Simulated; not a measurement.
# Ca₂Ge: the best doping with electrons

Ca₂Ge in the cubic space group Fm3̄m; a = 7.013 Å, at 300 K. Bands from the unnamed code (LDA, 14 × 14 × 14 k-points) were interpolated to a fine mesh. Transport follows from them with one relaxation time τ for all states and with bands that stay as they are when carriers are added. The cell was relaxed with the same functional.

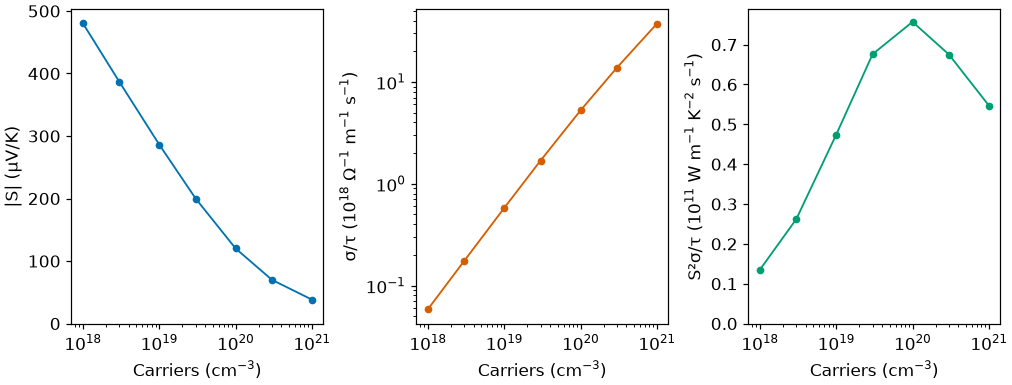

|S| falls with doping while the conductivity rises, so their combination S²σ has a best doping. Of the dopings shown, 10²⁰ cm⁻³ gives the largest S²σ/τ, 7.57 × 10¹⁰ W m⁻¹ K⁻² s⁻¹, with |S| = 120 µV/K. To turn this into a power factor one needs τ, which these bands don't give: with τ = 10 fs it would be 7.6 µW cm⁻¹ K⁻². Whether the crystal can be doped that far is another question. Spin–orbit coupling is left out. The structure is taken as given: this run doesn't tell whether it is the form that the compound takes at room conditions.

Values given without a source come from calculations.

Measured cost of this study's runs, whether or not they are used above (unnamed code, LDA, Ca2Ge, 3 atoms, cutoff 420 eV), all on 2 threads of Arm Neoverse V2, shared host:

| run | k-mesh | dense mesh | runs | wall time |
| --- | --- | --- | --- | --- |
| SCF | 4×4×4 | – | 1 | 0.52 s |
| cell relaxation | 8×8×8 | – | 2 | 2.7 to 4.7 s each |
| SCF | 8×8×8 | – | 1 | 1.2 s |
| SCF, dense-mesh levels and bands, from a saved state | 8×8×8 | 14×14×14 | 1 | 4.7 s |
| SCF and states at listed k-points, from a saved state | 8×8×8 | – | 1 | 5.6 s |
